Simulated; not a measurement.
# C2H8BSb: single points with varied inputs

How do the results and run time of C2H8BSb respond when the settings are drawn wide?

Computed with an electronic-structure code, Gaussian basis. Level: the settings change from run to run.

## (1) The relaxed structure

An earlier PBE0-D4 in a triple-zeta def2 set relaxation fixed the geometry. Sb takes a core potential in def2 sets; no spin-orbit term is included.

SMILES `BC[CH2][SbH2]`, 12 atoms, charge 0, spin multiplicity 1.

Atoms are counted from 1 here; the program's logs count them from 0.

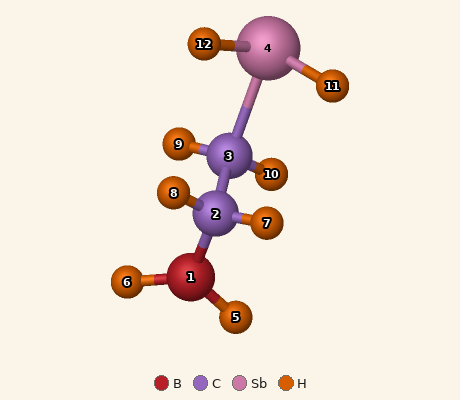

The geometry (boron red, carbon purple, antimony pink, hydrogen orange); atoms are numbered from 1 in the order of the file.

## (2) HF/def2-mTZVPP

Set apart from the defaults: a grid of angular degree 23.

The input, in.yaml:

```yaml
crystal:
  periodic: [false, false, false]
  atoms:
    - {symbol: B, position_ang: [-0.667448, 1.782350, 0.018651]}
    - {symbol: C, position_ang: [-0.710305, 0.256266, -0.247084]}
    - {symbol: C, position_ang: [0.705075, -0.048855, 0.288716]}
    - {symbol: Sb, position_ang: [1.300654, -2.140621, 0.182856]}
    - {symbol: H, position_ang: [-0.196196, 2.525776, -0.795060]}
    - {symbol: H, position_ang: [-0.972623, 2.219203, 1.092384]}
    - {symbol: H, position_ang: [-0.776995, -0.039395, -1.295056]}
    - {symbol: H, position_ang: [-1.448223, -0.303825, 0.329027]}
    - {symbol: H, position_ang: [0.812374, 0.223371, 1.343199]}
    - {symbol: H, position_ang: [1.479236, 0.493385, -0.263064]}
    - {symbol: H, position_ang: [0.743016, -2.321753, -1.424176]}
    - {symbol: H, position_ang: [-0.191568, -2.701101, 0.803708]}
basis:
  gaussian: {orbitals: def2-mTZVPP, final_grid: {core_spheres: 8, valence_spheres: 7, degree: 23}}
hamiltonian: {xc: {name: HF}}
output: {forces: true}
```

On the command line:

```
$ dft run in.yaml --threads 4 --pin off --events-out ev --progress --plain --max-ram 10444MiB
```

Output (excerpt; [...] marks lines left out):

```text
Functional definition: HF
  name "HF"
  cite "Fock, Z. Phys. 61, 126 (1930) doi:10.1007/BF01340294"
  parent pbe
[...]
1328 factors; integrals over basis functions are off by at most 1.1e-3 eV
[...]
mean field -9369.24036655 eV, -344.3132327716 hartree, gradient 3.2e-5 eV, S^2 0.000000; 0 other end points of the search recorded, 0 dependent functions left out
[...]
reference -9369.24036655 eV, -344.3132327716 hartree; 24, 24 occupied and 109, 109 virtual orbitals, 1328 factors
Total energy: -9369.24036655 eV, -344.3132327716 hartree
Atom 0 at    -0.667448     1.782350     0.018651 Å, force    -0.238539     0.609822     0.000510 eV/Å
Atom 1 at    -0.710305     0.256266    -0.247084 Å, force    -0.153383    -0.286872    -0.109707 eV/Å
Atom 2 at     0.705075    -0.048855     0.288716 Å, force     0.673576    -0.241954     0.240044 eV/Å
Atom 3 at     1.300654    -2.140621     0.182856 Å, force    -0.424632    -0.089237    -0.192737 eV/Å
Atom 4 at    -0.196196     2.525776    -0.795060 Å, force    -0.101996    -0.089604     0.140052 eV/Å
Atom 5 at    -0.972623     2.219203     1.092384 Å, force     0.032813    -0.036699    -0.188823 eV/Å
Atom 6 at    -0.776995    -0.039395    -1.295056 Å, force    -0.016226     0.107421     0.285764 eV/Å
Atom 7 at    -1.448223    -0.303825     0.329027 Å, force     0.173709     0.181995    -0.173636 eV/Å
Atom 8 at     0.812374     0.223371     1.343199 Å, force    -0.060640    -0.000174    -0.321296 eV/Å
Atom 9 at     1.479236     0.493385    -0.263064 Å, force    -0.265552    -0.083094     0.172059 eV/Å
Atom 10 at     0.743016    -2.321753    -1.424176 Å, force     0.165577    -0.045832     0.132747 eV/Å
Atom 11 at    -0.191568    -2.701101     0.803708 Å, force     0.215294    -0.025771     0.015023 eV/Å
Dipole moment:     0.013904    -0.024513     0.002878 e Å
```

It took 1.4 s on 4 threads of Arm Neoverse V1, shared host; peak memory 0.27 GiB.

Largest force 0.755 eV/Å, dipole 0.14 D.

## (3) BHLYP/STO-3G

Set apart from the defaults: unrestricted orbitals, atoms shaken by 0.08 Å, D3(BJ) dispersion, high accuracy.

The input, in.yaml:

```yaml
crystal:
  periodic: [false, false, false]
  atoms:
    - {symbol: B, position_ang: [-0.735227, 1.841500, -0.059918]}
    - {symbol: C, position_ang: [-0.656309, 0.420060, -0.268852]}
    - {symbol: C, position_ang: [0.558710, -0.007051, 0.203465]}
    - {symbol: Sb, position_ang: [1.390739, -1.975967, 0.221135]}
    - {symbol: H, position_ang: [-0.165005, 2.417571, -0.769701]}
    - {symbol: H, position_ang: [-0.971657, 2.396697, 1.042292]}
    - {symbol: H, position_ang: [-0.781704, -0.154155, -1.348156]}
    - {symbol: H, position_ang: [-1.358879, -0.315378, 0.243746]}
    - {symbol: H, position_ang: [0.804866, 0.265342, 1.313596]}
    - {symbol: H, position_ang: [1.444751, 0.483459, -0.263750]}
    - {symbol: H, position_ang: [0.858968, -2.318613, -1.333785]}
    - {symbol: H, position_ang: [0.001332, -2.647234, 0.678773]}
basis:
  gaussian: {orbitals: STO-3G}
magnetization: {spin_polarized: true, initial_magnetization: 0}
hamiltonian: {xc: {name: BHLYP}, dispersion: d3bj}
accuracy: high
output: {forces: true}
```

The command is unchanged.

Output (excerpt; [...] marks lines left out):

```text
Functional definition: BHLYP
  name "BHLYP"
  cite "Becke, J. Chem. Phys. 98, 1372 (1993) doi:10.1063/1.464304"
  cite "Becke, Phys. Rev. A 38, 3098 (1988) doi:10.1103/PhysRevA.38.3098"
  cite "Lee, Yang & Parr, Phys. Rev. B 37, 785 (1988) doi:10.1103/PhysRevB.37.785"
[...]
840 factors; integrals over basis functions are off by at most 7.3e-9 eV
[...]
mean field -173011.56220110 eV, -6358.0576394415 hartree, gradient 8.0e-8 eV, S^2 0.000000; 0 other end points of the search recorded, 0 dependent functions left out
[...]
reference -173011.56222580 eV, -6358.0576403494 hartree; 38, 38 occupied and 12, 12 virtual orbitals, 840 factors
Total energy: -173011.95000271 eV, -6358.0718908877 hartree
Atom 0 at    -0.735227     1.841500    -0.059918 Å, force    -0.914507     3.669633     4.830111 eV/Å
Atom 1 at    -0.656309     0.420060    -0.268852 Å, force    -9.459191    -9.076359    -5.628605 eV/Å
Atom 2 at     0.558710    -0.007051     0.203465 Å, force    11.910360    -0.516629     5.759614 eV/Å
Atom 3 at     1.390739    -1.975967     0.221135 Å, force    -0.778145    -0.454135    -1.309636 eV/Å
Atom 4 at    -0.165005     2.417571    -0.769701 Å, force     1.372021     2.528562    -2.547845 eV/Å
Atom 5 at    -0.971657     2.396697     1.042292 Å, force    -0.093696    -1.309935    -2.261495 eV/Å
Atom 6 at    -0.781704    -0.154155    -1.348156 Å, force     0.469696     3.261852     2.542605 eV/Å
Atom 7 at    -1.358879    -0.315378     0.243746 Å, force    -0.029439     2.111034     0.019856 eV/Å
Atom 8 at     0.804866     0.265342     1.313596 Å, force    -1.359783    -0.161747    -2.281748 eV/Å
Atom 9 at     1.444751     0.483459    -0.263750 Å, force    -1.090636     0.286115    -0.086293 eV/Å
Atom 10 at     0.858968    -2.318613    -1.333785 Å, force     0.580208     0.163331     0.219071 eV/Å
Atom 11 at     0.001332    -2.647234     0.678773 Å, force    -0.606888    -0.501722     0.744364 eV/Å
Dipole moment:    -0.093930    -0.114502    -0.050847 e Å
```

It took 3.3 s on 4 threads of Arm Neoverse V1, shared host; peak memory 0.29 GiB.

Largest force 14.267 eV/Å, dipole 0.75 D, ⟨S²⟩ 0.000.

## (4) wB97M-V/def2-TZVPP

Set apart from the defaults: finite nuclei, the search for lower states set to full.

The input, in.yaml:

```yaml
crystal:
  periodic: [false, false, false]
  atoms:
    - {symbol: B, position_ang: [-0.667448, 1.782350, 0.018651]}
    - {symbol: C, position_ang: [-0.710305, 0.256266, -0.247084]}
    - {symbol: C, position_ang: [0.705075, -0.048855, 0.288716]}
    - {symbol: Sb, position_ang: [1.300654, -2.140621, 0.182856]}
    - {symbol: H, position_ang: [-0.196196, 2.525776, -0.795060]}
    - {symbol: H, position_ang: [-0.972623, 2.219203, 1.092384]}
    - {symbol: H, position_ang: [-0.776995, -0.039395, -1.295056]}
    - {symbol: H, position_ang: [-1.448223, -0.303825, 0.329027]}
    - {symbol: H, position_ang: [0.812374, 0.223371, 1.343199]}
    - {symbol: H, position_ang: [1.479236, 0.493385, -0.263064]}
    - {symbol: H, position_ang: [0.743016, -2.321753, -1.424176]}
    - {symbol: H, position_ang: [-0.191568, -2.701101, 0.803708]}
basis:
  gaussian: {orbitals: def2-TZVPP, nuclear_model: gaussian}
hamiltonian: {xc: {name: wB97M-V}}
scf: {lower_state_search: full}
output: {forces: true}
```

Same command.

Output (excerpt; [...] marks lines left out):

```text
Functional definition: wB97M-V
  name "wB97M-V"
  cite "Mardirossian & Head-Gordon, J. Chem. Phys. 144, 214110 (2016) doi:10.1063/1.4952647"
  cite "Becke, J. Chem. Phys. 107, 8554 (1997) doi:10.1063/1.475007"
  cite "Vydrov & Van Voorhis, J. Chem. Phys. 133, 244103 (2010) doi:10.1063/1.3521275"
  # Of w^i u^j: cxij and so on, Table III.
[...]
  gx(w, u) = 1 - cx + cx01*u + cx10*w
  gss(w, u) = css00 + css04*u^4 + css10*w + css20*w^2 + css43*w^4*u^3
  gos(w, u) = cos00 + cos10*w + (cos20 + cos21*u)*w^2 + (cos60 + cos61*u)*w^6
[...]
      + integral(e_c_pw_mod_opposite_spin*gos(b97_w_opposite, b97_u_opposite)) + vv10(b, c)
1422 factors; their error is unknown
373 factors; integrals over basis functions are off by at most 1.2e-5 eV
[...]
Atom 2 at     0.705075    -0.048855     0.288716 Å, force     0.289385    -0.201657     0.086216 eV/Å
Atom 3 at     1.300654    -2.140621     0.182856 Å, force    -0.223320     0.064332    -0.082604 eV/Å
Atom 4 at    -0.196196     2.525776    -0.795060 Å, force    -0.058720    -0.099156     0.106157 eV/Å
Atom 5 at    -0.972623     2.219203     1.092384 Å, force     0.041626    -0.059776    -0.138723 eV/Å
Atom 6 at    -0.776995    -0.039395    -1.295056 Å, force     0.011606     0.020993     0.073613 eV/Å
Atom 7 at    -1.448223    -0.303825     0.329027 Å, force     0.056909     0.038878    -0.035930 eV/Å
Atom 8 at     0.812374     0.223371     1.343199 Å, force    -0.014040     0.008812    -0.084184 eV/Å
Atom 9 at     1.479236     0.493385    -0.263064 Å, force    -0.069202    -0.013293     0.048633 eV/Å
Atom 10 at     0.743016    -2.321753    -1.424176 Å, force     0.052084     0.017035     0.118537 eV/Å
Atom 11 at    -0.191568    -2.701101     0.803708 Å, force     0.117428     0.043713    -0.036809 eV/Å
Dipole moment:     0.071070    -0.094383     0.015097 e Å
```

Wall time 13 s (4 threads of Arm Neoverse V1, shared host); peak memory 0.95 GiB.

Largest force 0.363 eV/Å, dipole 0.57 D.

## (5) B3LYP/def2-mTZVP

Set apart from the defaults: D4 dispersion, high accuracy.

in.yaml, as its differences from that of step 4:

```diff
@@ -16,5 +16,4 @@
 basis:
-  gaussian: {orbitals: def2-TZVPP, nuclear_model: gaussian}
-hamiltonian: {xc: {name: wB97M-V}}
-scf: {lower_state_search: full}
-output: {forces: true}
+  gaussian: {orbitals: def2-mTZVP}
+hamiltonian: {xc: {name: B3LYP}, dispersion: d4}
+accuracy: high
```

Same command.

Output (excerpt; [...] marks lines left out):

```text
Functional definition: B3LYP
  name "B3LYP"
  cite "Stephens, Devlin, Chabalowski & Frisch, J. Phys. Chem. 98, 11623 (1994) doi:10.1021/j100096a001"
  cite "Becke, Phys. Rev. A 38, 3098 (1988) doi:10.1103/PhysRevA.38.3098"
  cite "Lee, Yang & Parr, Phys. Rev. B 37, 785 (1988) doi:10.1103/PhysRevB.37.785"
  cite "Vosko, Wilk & Nusair, Can. J. Phys. 58, 1200 (1980) doi:10.1139/p80-159"
[...]
2664 factors; integrals over basis functions are off by at most 6.6e-9 eV
[...]
mean field -9420.43717326 eV, -346.1946807158 hartree, gradient 8.8e-8 eV, S^2 0.000000; 0 other end points of the search recorded, 0 dependent functions left out
reference -9420.43722035 eV, -346.1946824462 hartree; 24, 24 occupied and 93, 93 virtual orbitals, 2664 factors
Total energy: -9420.84994761 eV, -346.2098498931 hartree
```

Run time: 4.4 s. Hardware: 4 threads of Arm Neoverse V1, shared host; peak memory 0.54 GiB.

## (6) B3LYP5/STO-3G

Set apart from the defaults: a point charge of -1.00 e beside it, the search for lower states set to off.

in.yaml, as its differences from that of step 5:

```diff
@@ -16,4 +16,5 @@
 basis:
-  gaussian: {orbitals: def2-mTZVP}
-hamiltonian: {xc: {name: B3LYP}, dispersion: d4}
-accuracy: high
+  gaussian: {orbitals: STO-3G, point_charges: [{charge: -1.00, position_ang: [5.072, 0.882, 0.563]}]}
+hamiltonian: {xc: {name: B3LYP5}}
+scf: {lower_state_search: off}
+output: {forces: true}
```

Launched as before.

Output (excerpt; [...] marks lines left out):

```text
Functional definition: B3LYP5
  name "B3LYP5"
  cite "Stephens, Devlin, Chabalowski & Frisch, J. Phys. Chem. 98, 11623 (1994) doi:10.1021/j100096a001"
  cite "Becke, Phys. Rev. A 38, 3098 (1988) doi:10.1103/PhysRevA.38.3098"
  cite "Lee, Yang & Parr, Phys. Rev. B 37, 785 (1988) doi:10.1103/PhysRevB.37.785"
  cite "Vosko, Wilk & Nusair, Can. J. Phys. 58, 1200 (1980) doi:10.1139/p80-159"
[...]
598 factors; integrals over basis functions are off by at most 1.0e-4 eV
[...]
mean field -173002.93397694 eV, -6357.7405580521 hartree, gradient 2.0e-6 eV, S^2 0.000000; 0 other end points of the search recorded, 0 dependent functions left out
[...]
reference -173002.93417972 eV, -6357.7405655041 hartree; 38, 38 occupied and 12, 12 virtual orbitals, 598 factors
Total energy: -173002.93417972 eV, -6357.7405655041 hartree
[...]
Atom 4 at    -0.196196     2.525776    -0.795060 Å, force    -0.373017    -0.419229     0.482540 eV/Å
Atom 5 at    -0.972623     2.219203     1.092384 Å, force     0.115332    -0.236945    -0.669364 eV/Å
Atom 6 at    -0.776995    -0.039395    -1.295056 Å, force    -0.063200    -0.072066    -0.370421 eV/Å
Atom 7 at    -1.448223    -0.303825     0.329027 Å, force    -0.315314    -0.173793     0.176438 eV/Å
Atom 8 at     0.812374     0.223371     1.343199 Å, force    -0.046342     0.272873     0.187397 eV/Å
Atom 9 at     1.479236     0.493385    -0.263064 Å, force     0.151748     0.292156    -0.069826 eV/Å
Atom 10 at     0.743016    -2.321753    -1.424176 Å, force     0.205176     0.083021     0.725186 eV/Å
Atom 11 at    -0.191568    -2.701101     0.803708 Å, force     0.552600     0.282906    -0.322351 eV/Å
Dipole moment:     0.097882    -0.076588    -0.034354 e Å
Checks for a lower state left out: stability, starts, cluster_reference, orbital_swaps, neighbouring_geometries, increment
```

It took 0.75 s on 4 threads of Arm Neoverse V1, shared host.

Largest force 1.647 eV/Å, dipole 0.62 D.

(Continued in part 2 of 2.)
